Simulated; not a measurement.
## Electronic structure of AgI in real space

Input

```
crystal:
  lattice:
    - [0.0, 2.9178123345, 2.9178123345]
    - [2.9178123345, 0.0, 2.9178123345]
    - [2.9178123345, 2.9178123345, 0.0]
  atoms:
    - { symbol: Ag, position: [0.0, 0.0, 0.0] }
    - { symbol: I, position: [0.5, 0.5, 0.5] }
basis:
  ecutwfc: 420
kpoints:
  mp_grid: { grid: [10, 10, 10] }
hamiltonian:
  xc: pbesol
scf:
  occupations: { method: gaussian, width: 0.03 }
output:
  forces: true
  stress: true
  eigenvalues: true
  write_density: true
  write_potential: true
  elf: true
  volumetric_format: npy
```

Run with:

```sh
dft run input.yaml --threads 1 --pin off --max-ram 2048MiB --backend cpu --events-out ev --progress --plain --runs-dir out
```

Below, planes, directions and counts refer to the conventional cell (a = 5.84 Å, b = 5.84 Å, c = 5.84 Å, α = 90.00°, β = 90.00°, γ = 90.00°).

Space group Fm-3m; a structure from a database of computed crystals, not necessarily the ambient phase; changed on purpose from its base cell (mode 5 frozen in at +0.000 Å, equal normal strain along x, y and z -0.0250); computed pressure about 4 GPa in this cell.

These are results of an electronic-structure code, DFT PBEsol, scalar-relativistic, plane waves, PAW, not measurements.

The density is the valence pseudo-density of a PAW calculation; it isn't the true density close to the nuclei.

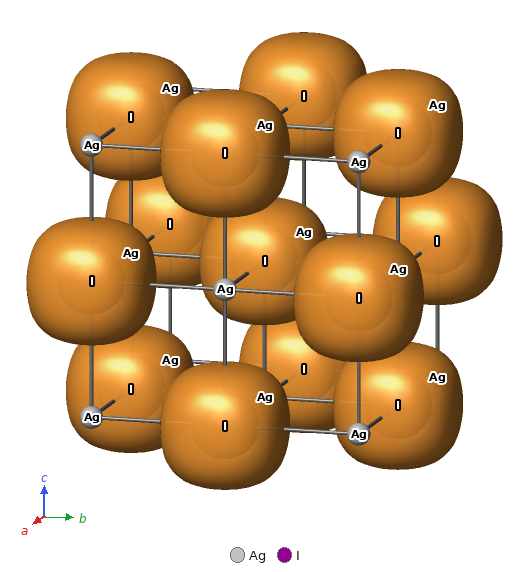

Figure 1. Isosurface of the electron localisation function at 0.55 (orange), seen slightly off an axis. Only the valence region is drawn (cores and ρ < 0.01 e/Å³ removed). Sticks mark near contacts.

Identify the bonds, lone pairs and shells in this picture.

At this value the surface marks out four regions wrapped around I (the valence shell of each), counted in one cell of 8 atoms. Any copies at cell faces, edges or corners count once. Profiles from the grid: Ag–I (2.92 Å): the ELF is about 0.30 at the midpoint and 0.15 at its lowest between the atoms.

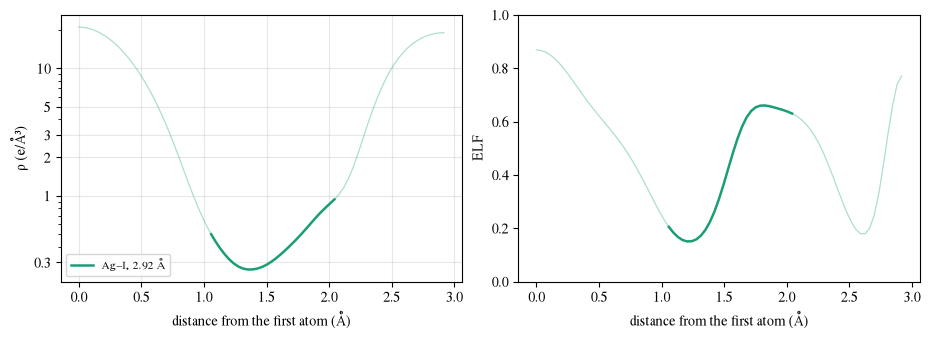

Figure 2. Valence charge density (pseudo) and electron localisation function along straight lines between neighbouring atoms. Thin, pale parts lie inside the atomic spheres.

What can be read from the curves?

Ag–I (2.92 Å): the density is about 0.28 e/Å³ at the midpoint; the ELF is about 0.30 at the midpoint and 0.15 at its lowest between the atoms.

Timing: the PBEsol single point behind this (2 atoms in its input) took 3.3 s of wall time on one thread of Intel Xeon Platinum 8259CL (Skylake/Cascade Lake), with a peak memory of 0.41 GiB. The host was shared, so the time is rough. The program was a development build.
